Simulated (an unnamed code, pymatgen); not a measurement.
# Lattice constants of LaIrSi₃: measured and computed

LaIrSi₃ in the tetragonal space group I4mm, with a = 4.278 Å and c = 9.830 Å, as measured (Materials Research Bulletin 19, 115 (1984)). The cell and the atoms were relaxed at zero pressure with six functionals in the unnamed code.

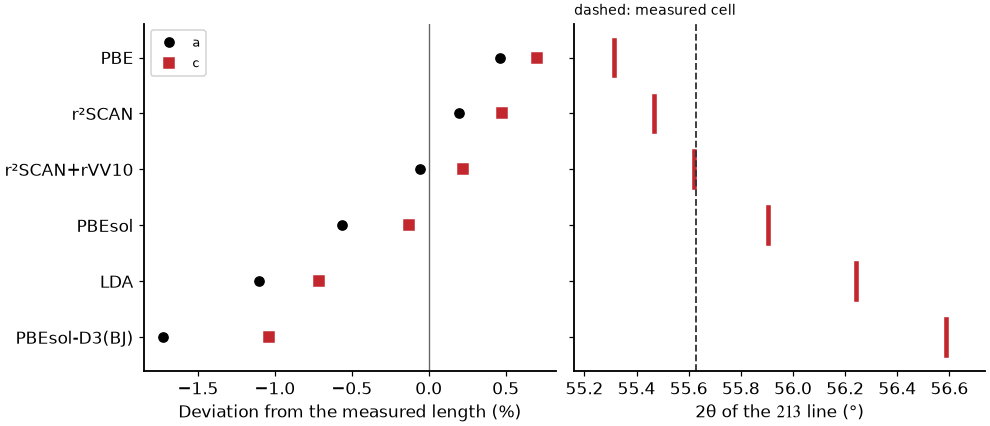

r²SCAN+rVV10 comes closest to the measured volume (+0.1 %); PBEsol-D3(BJ) gives the smallest cell (−4.4 %) and PBE the largest (+1.6 %). LDA, PBEsol and PBE follow in their usual order: LDA binds most strongly, PBE least. The dispersion correction in PBEsol-D3(BJ) makes the cell's volume 3.2 % smaller than with PBEsol alone. In a powder pattern that matters: with Cu Kα radiation (1.5418 Å) the (213) line stands at 55.63° for the measured cell and between 55.31° and 56.59° for the computed ones. The computed cells leave out thermal expansion and zero-point motion, which usually make a real cell slightly larger; the temperature of the measurement isn't recorded.

| functional | a (Å) | c (Å) | volume (%) |
| --- | --- | --- | --- |
| measured | 4.278 | 9.830 |  |
| PBEsol-D3(BJ) | 4.204 | 9.728 | −4.4 |
| LDA | 4.231 | 9.760 | −2.9 |
| PBEsol | 4.254 | 9.818 | −1.3 |
| r²SCAN+rVV10 | 4.275 | 9.852 | +0.1 |
| r²SCAN | 4.286 | 9.877 | +0.9 |
| PBE | 4.298 | 9.899 | +1.6 |

What the underlying runs cost (LaSi3Ir), all on 4 threads of AMD EPYC 9R14 (Zen 4), shared host:

| program | run | level | atoms | k-mesh | cutoff | wall time |
| --- | --- | --- | --- | --- | --- | --- |
| pymatgen | X-ray powder pattern | – | – | – | – | 2.4 s |
| unnamed code | cell relaxation | PBEsol | 5 | 11×11×11 | 420 eV | 36 s |
| unnamed code | cell relaxation | PBE | 5 | 11×11×11 | 420 eV | 26 s |
| unnamed code | cell relaxation | LDA | 5 | 11×11×11 | 420 eV | 31 s |
| unnamed code | cell relaxation | r2SCAN | 5 | 11×11×11 | 500 eV | 42 s |
| unnamed code | cell relaxation | r2SCAN+rVV10 | 5 | 11×11×11 | 500 eV | 50 s |
| unnamed code | cell relaxation | PBEsol-D3(BJ) | 5 | 11×11×11 | 420 eV | 31 s |
